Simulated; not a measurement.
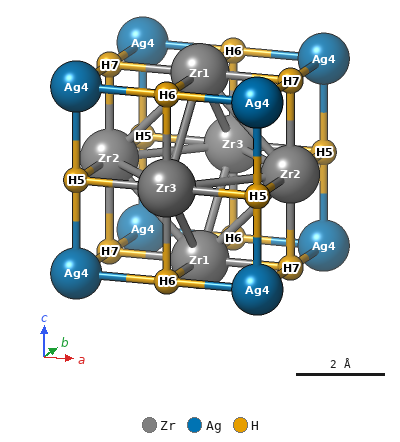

*The input geometry (ball-and-stick view of the cell of the calculation, seen slightly off an axis; atoms are numbered from 1 in the order of the input).*

# Zr$_{3}$AgH$_{3}$: geometry relaxation (part 1 of 2)

System: Zr$_{3}$AgH$_{3}$ (7 atoms in the cell).
Method: DFT PBE, scalar-relativistic, plane waves, PAW, no spin polarisation.

The structure derives from an entry of the Crystallography Open Database. It belongs to a series of runs on one base structure; here: 3 H put on empty site 1 of 1 host cells, relaxed. Figures and captions count atoms from 1; the log counts them from 0 in places.

Log
```
Engine: dft, aarch64-unknown-linux-gnu
Pseudopotentials: kind: paw
Pseudopotential: Zr, paw, valence charge 12, recommended cutoff 420 eV (normal), Zr.paw
Pseudopotential: Ag, paw, valence charge 19, recommended cutoff 420 eV (normal), Ag.paw
Pseudopotential: H, paw, valence charge 1, recommended cutoff 420 eV (normal), H.paw
Functional definition: PBE
  parameter kappa = 0.804
  parameter beta = 0.06672455060314922
  exchange = pbe_x(kappa = kappa, mu = beta*pi^2/3)
  correlation = pbe_c(beta = beta)
Crystal: 7 atoms, lattice volume = 85.686 Å³
Basis set: ecut = 420 eV, 1743 PW (Γ), exchange–correlation on 60×60×60 points (8 copies of the dense FFT grid, shifted against one another)
Bands: 36, of which v1, the nominal top of the filled ones, is band 29 counted from 1 (28 counted from 0)
Symmetry: 16 space group operations
Space group: P4/mmm (ITA 123), of the structure as read, at distance tolerance 4.4e-5 Å
k-points: 18 of 64
Non-local potential: Zr, projectors of the file, l = 0: 3, l = 1: 2, l = 2: 2, l = 3: 2
Non-local potential: Ag, projectors of the file, l = 0: 3, l = 1: 2, l = 2: 2, l = 3: 1
Non-local potential: H, projectors of the file, l = 0: 2, l = 1: 1
PAW form: soft (Blöchl's): semilocal exchange-correlation on the pseudo side does not see the compensation charge
PAW one-centre angular grid: Zr, 590 points (default); XC on 64 Gauss nodes
PAW one-centre angular grid: Ag, 590 points (default); XC on 64 Gauss nodes
PAW one-centre angular grid: H, 110 points (default); XC on 64 Gauss nodes
Initial density: superposition of atomic densities (neutral atoms: chi_scale 0, normalization atom), corrected by the library's trained network
Initial wavefunctions: pseudopotential atomic-orbital guess
Functional: x = pbe(κ = 0.804, μ = 0.2195149727645171), c = pbe(β = 0.06672455060314922)
SCF iter   1: F=—  HF=-20190.561400 eV  |F-HF|=—  |Δ(HF+E_count)|=         —  Δρ=4.98e-3  dr2=4.13e-2  ethr=1.77e-3  ⟨swp⟩=4.8  Hψ=2077  notcnv=0
preconditioner: auto → Resta (q_TF=auto, 2.556 Å⁻¹)  ε∞=12.8  [insulator: Δε(μ)=0.175 eV  Ē_g=5.967 eV  σ=0.100 eV  W_gap=0.64  n_scr=26 (ndim 8)  ℏωp=20.5 eV  f_vac=0.000  D(μ)=3.47/eV (n_scr^D=26)  ε∞_Penn≈12.8]
SCF iter   2: F=—  HF=-20190.554389 eV  |F-HF|=—  |Δ(HF+E_count)|=   7.01e-3  Δρ=2.83e-3  dr2=1.30e-2  ethr=7.11e-5  ⟨swp⟩=1.4  Hψ=806  notcnv=0
SCF iter   3: F=—  HF=-20190.551257 eV  |F-HF|=—  |Δ(HF+E_count)|=   3.13e-3  Δρ=6.16e-4  dr2=2.84e-4  ethr=2.24e-5  ⟨swp⟩=2.0  Hψ=834  notcnv=0  defer=1
SCF iter   4: F=—  HF=-20190.551244 eV  |F-HF|=—  |Δ(HF+E_count)|=   1.27e-5  Δρ=3.05e-4  dr2=6.62e-5  ethr=4.89e-7  ⟨swp⟩=2.0  Hψ=1106  notcnv=0  defer=1
SCF iter   5: F=—  HF=-20190.551402 eV  |F-HF|=—  |Δ(HF+E_count)|=   1.58e-4  Δρ=6.94e-5  dr2=5.03e-6  ethr=1.14e-7  ⟨swp⟩=2.0  Hψ=1102  notcnv=0  defer=1
SCF iter   6: F=—  HF=-20190.551401 eV  |F-HF|=—  |Δ(HF+E_count)|=   5.88e-7  Δρ=1.17e-5  dr2=1.10e-7  ethr=8.67e-9  ⟨swp⟩=2.0  Hψ=832  notcnv=0  defer=1
SCF iter   7: F=-20190.551401 eV  HF=-20190.551401 eV  |F-HF|=1.12e-8  |Δ(HF+E_count)|=   8.88e-9  Δρ=3.75e-6  dr2=1.61e-8  ethr=1.72e-10  ⟨swp⟩=7.8  Hψ=2165  notcnv=0
SCF 1 converged in 7 iterations: F = -20190.551401 eV  dr2 = 1.61e-8
  greatest PAW one-centre occupation: 1.000 electrons in one spin orbital (limit 2), on the Ag atom at site 3 (counted from 0), in its partial waves of l = 0
relax step   1: F+E_penalty+E_count = -20190.55140110 eV  Δ(F+E_penalty+E_count) = +0.000e0 eV  max|allowed force component| = 2.266e-28 eV/Å  Δτ_max = 0.0000 Å  P = +5.732 GPa  Ω = 85.686 Å³  (7 SCF iters, dr2 threshold 1.00e-7 eV, accepted)
Crystal: 7 atoms, lattice volume = 98.556 Å³
Basis set: ecut = 420 eV, 1935 PW (Γ), exchange–correlation on 60×60×60 points (8 copies of the dense FFT grid, shifted against one another)
Initial density: handed on by an earlier stage of this run
Initial wavefunctions: those handed on with the density
iter 1 solved again at ethr=2.27e-3 eV; its pass at ethr=3.10e-3 eV (dr2=1.32e0 eV) is discarded
SCF iter   1: F=—  HF=-20190.718583 eV  |F-HF|=—  |Δ(HF+E_count)|=         —  Δρ=2.47e-2  dr2=1.34e0  ethr=2.27e-3  ⟨swp⟩=1.0  Hψ=3043  notcnv=0
preconditioner: auto → Resta (q_TF=auto, 2.498 Å⁻¹)  ε∞=11.5  [insulator: Δε(μ)=0.100 eV  Ē_g=5.895 eV  σ=0.100 eV  W_gap=0.51  n_scr=26 (ndim 8)  ℏωp=19.1 eV  f_vac=0.000  D(μ)=5.99/eV (n_scr^D=56)  ε∞_Penn≈11.5]
SCF iter   2: F=—  HF=-20190.419412 eV  |F-HF|=—  |Δ(HF+E_count)|=   2.99e-1  Δρ=8.75e-3  dr2=1.52e-1  ethr=2.27e-3  ⟨swp⟩=2.0  Hψ=989  notcnv=0
SCF iter   3: F=—  HF=-20190.378653 eV  |F-HF|=—  |Δ(HF+E_count)|=   4.08e-2  Δρ=4.24e-3  dr2=3.64e-2  ethr=2.62e-4  ⟨swp⟩=1.0  Hψ=792  notcnv=0
SCF iter   4: F=—  HF=-20190.367344 eV  |F-HF|=—  |Δ(HF+E_count)|=   1.13e-2  Δρ=8.79e-4  dr2=6.94e-4  ethr=6.28e-5  ⟨swp⟩=2.0  Hψ=837  notcnv=0
SCF iter   5: F=—  HF=-20190.367430 eV  |F-HF|=—  |Δ(HF+E_count)|=   8.61e-5  Δρ=3.07e-4  dr2=1.65e-4  ethr=1.20e-6  ⟨swp⟩=2.0  Hψ=1179  notcnv=0
SCF iter   6: F=—  HF=-20190.367401 eV  |F-HF|=—  |Δ(HF+E_count)|=   2.95e-5  Δρ=4.54e-5  dr2=2.24e-6  ethr=2.85e-7  ⟨swp⟩=2.0  Hψ=836  notcnv=0
SCF iter   7: F=—  HF=-20190.367401 eV  |F-HF|=—  |Δ(HF+E_count)|=   1.37e-7  Δρ=2.16e-5  dr2=7.48e-7  ethr=1.21e-9  ⟨swp⟩=7.7  Hψ=2322  notcnv=0
SCF iter   8: F=-20190.367400 eV  HF=-20190.367400 eV  |F-HF|=1.12e-8  |Δ(HF+E_count)|=   1.36e-7  Δρ=2.89e-6  dr2=1.41e-8  ethr=1.21e-9  ⟨swp⟩=3.3  Hψ=1796  notcnv=0
SCF 2 converged in 8 iterations: F = -20190.367400 eV  dr2 = 1.41e-8
relax step   2: F+E_penalty+E_count = -20190.36740036 eV  Δ(F+E_penalty+E_count) = +1.840e-1 eV  max|allowed force component| = 2.257e-29 eV/Å  Δτ_max = 0.0000 Å  P = -8.487 GPa  Ω = 98.556 Å³  energy of the carried Pulay correction = -6.674e-3 eV  (8 SCF iters, dr2 threshold 7.00e-7 eV, rejected (line search))
Crystal: 7 atoms, lattice volume = 90.447 Å³
Basis set: ecut = 420 eV, 1791 PW (Γ), exchange–correlation on 60×60×60 points (8 copies of the dense FFT grid, shifted against one another)
iter 1 solved again at ethr=9.06e-4 eV; its pass at ethr=3.10e-3 eV (dr2=5.25e-1 eV) is discarded
SCF iter   1: F=—  HF=-20190.735282 eV  |F-HF|=—  |Δ(HF+E_count)|=         —  Δρ=1.70e-2  dr2=5.29e-1  ethr=9.06e-4  ⟨swp⟩=1.0  Hψ=3003  notcnv=0
preconditioner: auto → Resta (q_TF=auto, 2.534 Å⁻¹)  ε∞=14.2  [insulator: Δε(μ)=0.138 eV  Ē_g=5.485 eV  σ=0.100 eV  W_gap=0.62  n_scr=26 (ndim 8)  ℏωp=19.9 eV  f_vac=0.000  D(μ)=5.11/eV (n_scr^D=56)  ε∞_Penn≈14.2]
SCF iter   2: F=—  HF=-20190.632165 eV  |F-HF|=—  |Δ(HF+E_count)|=   1.03e-1  Δρ=5.98e-3  dr2=3.68e-2  ethr=9.06e-4  ⟨swp⟩=2.0  Hψ=970  notcnv=0
SCF iter   3: F=—  HF=-20190.623335 eV  |F-HF|=—  |Δ(HF+E_count)|=   8.83e-3  Δρ=2.86e-3  dr2=1.44e-2  ethr=6.34e-5  ⟨swp⟩=1.8  Hψ=1118  notcnv=0
SCF iter   4: F=—  HF=-20190.618860 eV  |F-HF|=—  |Δ(HF+E_count)|=   4.48e-3  Δρ=4.52e-4  dr2=1.75e-4  ethr=2.48e-5  ⟨swp⟩=2.1  Hψ=921  notcnv=0  defer=4
SCF iter   5: F=—  HF=-20190.618821 eV  |F-HF|=—  |Δ(HF+E_count)|=   3.85e-5  Δρ=1.14e-4  dr2=1.50e-5  ethr=3.02e-7  ⟨swp⟩=2.0  Hψ=1107  notcnv=0  defer=3
SCF iter   6: F=—  HF=-20190.619018 eV  |F-HF|=—  |Δ(HF+E_count)|=   1.97e-4  Δρ=2.40e-5  dr2=4.71e-7  ethr=2.58e-8  ⟨swp⟩=2.0  Hψ=828  notcnv=0  defer=4
SCF iter   7: F=—  HF=-20190.619012 eV  |F-HF|=—  |Δ(HF+E_count)|=   6.00e-6  Δρ=6.48e-6  dr2=7.31e-8  ethr=8.13e-10  ⟨swp⟩=2.1  Hψ=985  notcnv=0  defer=4
SCF iter   8: F=—  HF=-20190.619012 eV  |F-HF|=—  |Δ(HF+E_count)|=   7.35e-9  Δρ=2.91e-6  dr2=1.61e-8  ethr=1.26e-10  ⟨swp⟩=2.0  Hψ=777  notcnv=0  defer=4
SCF iter   9: F=-20190.619012 eV  HF=-20190.619012 eV  |F-HF|=7.17e-10  |Δ(HF+E_count)|=   2.03e-9  Δρ=7.61e-7  dr2=9.80e-10  ethr=2.78e-12  ⟨swp⟩=6.7  Hψ=2315  notcnv=0
SCF 3 converged in 9 iterations: F = -20190.619012 eV  dr2 = 9.80e-10
relax step   3: F+E_penalty+E_count = -20190.61901184 eV  Δ(F+E_penalty+E_count) = -6.761e-2 eV  max|allowed force component| = 9.748e-29 eV/Å  Δτ_max = 0.0000 Å  P = -0.724 GPa  Ω = 90.447 Å³  energy of the carried Pulay correction = -2.582e-3 eV  (9 SCF iters, accepted)
Crystal: 7 atoms, lattice volume = 89.888 Å³
Basis set: ecut = 420 eV, 1775 PW (Γ), exchange–correlation on 60×60×60 points (8 copies of the dense FFT grid, shifted against one another)
iter 1 solved again at ethr=5.30e-6 eV; its pass at ethr=3.10e-3 eV (dr2=3.07e-3 eV) is discarded
SCF iter   1: F=—  HF=-20190.621162 eV  |F-HF|=—  |Δ(HF+E_count)|=         —  Δρ=1.28e-3  dr2=3.13e-3  ethr=5.30e-6  ⟨swp⟩=2.0  Hψ=2415  notcnv=0
preconditioner: auto → Resta (q_TF=auto, 2.536 Å⁻¹)  ε∞=13.0  [insulator: Δε(μ)=0.178 eV  Ē_g=5.772 eV  σ=0.100 eV  W_gap=0.75  n_scr=26 (ndim 8)  ℏωp=20.0 eV  f_vac=0.000  D(μ)=4.64/eV (n_scr^D=32)  ε∞_Penn≈13.0]
SCF iter   2: F=—  HF=-20190.620549 eV  |F-HF|=—  |Δ(HF+E_count)|=   6.13e-4  Δρ=4.65e-4  dr2=2.06e-4  ethr=5.30e-6  ⟨swp⟩=2.0  Hψ=794  notcnv=0
SCF iter   3: F=—  HF=-20190.620693 eV  |F-HF|=—  |Δ(HF+E_count)|=   1.44e-4  Δρ=2.22e-4  dr2=7.94e-5  ethr=3.56e-7  ⟨swp⟩=2.1  Hψ=1111  notcnv=0
SCF iter   4: F=—  HF=-20190.620668 eV  |F-HF|=—  |Δ(HF+E_count)|=   2.54e-5  Δρ=3.36e-5  dr2=9.15e-7  ethr=1.37e-7  ⟨swp⟩=2.1  Hψ=1048  notcnv=0
SCF iter   5: F=-20190.620668 eV  HF=-20190.620668 eV  |F-HF|=3.72e-8  |Δ(HF+E_count)|=   1.69e-7  Δρ=7.99e-6  dr2=6.05e-8  ethr=1.21e-9  ⟨swp⟩=5.0  Hψ=2220  notcnv=0
SCF 4 converged in 5 iterations: F = -20190.620668 eV  dr2 = 6.05e-8
relax step   4: F+E_penalty+E_count = -20190.62066764 eV  Δ(F+E_penalty+E_count) = -1.656e-3 eV  max|allowed force component| = 5.402e-29 eV/Å  Δτ_max = 0.0000 Å  P = -0.050 GPa  Ω = 89.888 Å³  energy of the carried Pulay correction = -2.286e-3 eV  (5 SCF iters, dr2 threshold 7.00e-7 eV, accepted)
Initial wavefunctions: pseudopotential atomic-orbital guess (no wavefunctions were taken with the density)
iter 1 solved again at ethr=2.19e-8 eV; its pass at ethr=3.10e-3 eV (dr2=1.27e-5 eV) is discarded
SCF iter   1: F=—  HF=-20190.622762 eV  |F-HF|=—  |Δ(HF+E_count)|=         —  Δρ=1.75e-4  dr2=2.10e-6  ethr=2.19e-8  ⟨swp⟩=3.6  Hψ=3952  notcnv=0
preconditioner: auto → Resta (q_TF=auto, 2.536 Å⁻¹)  ε∞=12.9  [insulator: Δε(μ)=0.163 eV  Ē_g=5.794 eV  σ=0.100 eV  W_gap=0.68  n_scr=26 (ndim 8)  ℏωp=20.0 eV  f_vac=0.000  D(μ)=4.62/eV (n_scr^D=32)  ε∞_Penn≈12.9]
SCF iter   2: F=—  HF=-20190.622991 eV  |F-HF|=—  |Δ(HF+E_count)|=   2.29e-4  Δρ=8.96e-5  dr2=5.63e-7  ethr=3.61e-9  ⟨swp⟩=2.0  Hψ=1132  notcnv=0
SCF iter   3: F=—  HF=-20190.623005 eV  |F-HF|=—  |Δ(HF+E_count)|=   1.39e-5  Δρ=1.90e-5  dr2=9.06e-8  ethr=9.71e-10  ⟨swp⟩=2.0  Hψ=835  notcnv=0
SCF iter   4: F=—  HF=-20190.623005 eV  |F-HF|=—  |Δ(HF+E_count)|=   4.16e-7  Δρ=2.13e-6  dr2=3.02e-9  ethr=1.56e-10  ⟨swp⟩=2.0  Hψ=1099  notcnv=0
SCF iter   5: F=-20190.623005 eV  HF=-20190.623005 eV  |F-HF|=7.28e-12  |Δ(HF+E_count)|=   1.35e-9  Δρ=3.06e-7  dr2=5.41e-11  ethr=2.78e-12  ⟨swp⟩=4.2  Hψ=2026  notcnv=0
SCF 5 converged in 5 iterations: F = -20190.623005 eV  dr2 = 5.41e-11
relax step   5: F+E_penalty+E_count = -20190.62300512 eV  Δ(F+E_penalty+E_count) = -2.337e-3 eV  max|allowed force component| = 3.251e-29 eV/Å  Δτ_max = 0.0000 Å  P = -0.042 GPa  Ω = 89.888 Å³  stress off target by 7.01e-2 GPa  SCF on the basis re-selected at this cell (its energy is not comparable with the rows above)  (5 SCF iters)
```

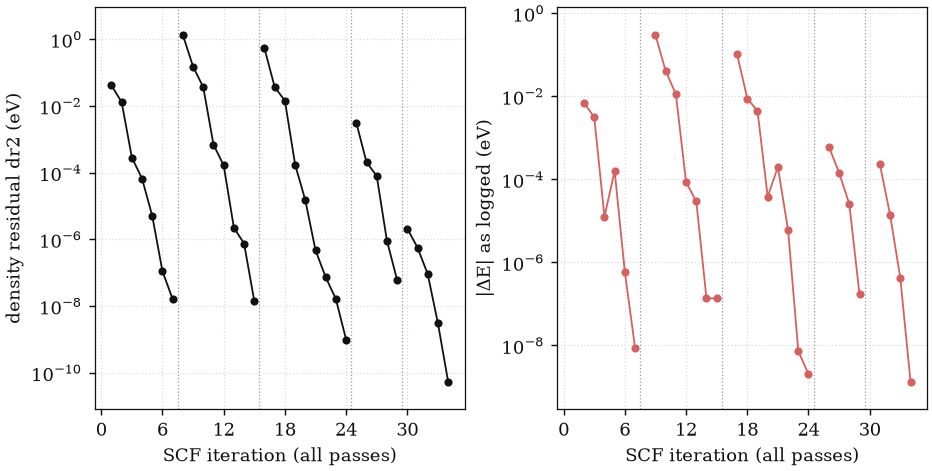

*Convergence of the self-consistent field: density residual dr2 and size of the energy change against the SCF iteration. The dotted lines part the SCF passes of the relaxation: geometry steps, rejected trials and re-solves on a re-selected basis.*

The 5 passes take 5 to 9 iterations each, 34 in all.

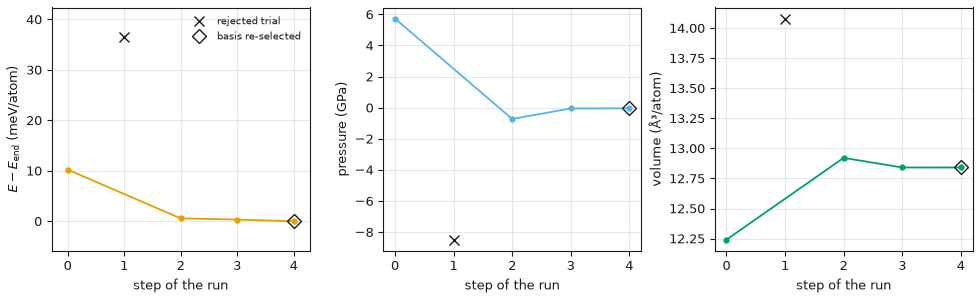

*Progress of the relaxation, step by step (the first geometry is step 0 here and step 1 in the log).*

Timing: the PBE cell relaxation behind this (7 atoms in its input) took 8.1 s of wall time on 2 threads of Arm Neoverse V2, with a peak memory of 0.39 GiB. Command: `dft run input.yaml --threads 2 --pin off --max-ram 5120MiB --backend cpu --events-out ev --progress --plain --runs-dir out`. The machine was shared, and the program was a development build.
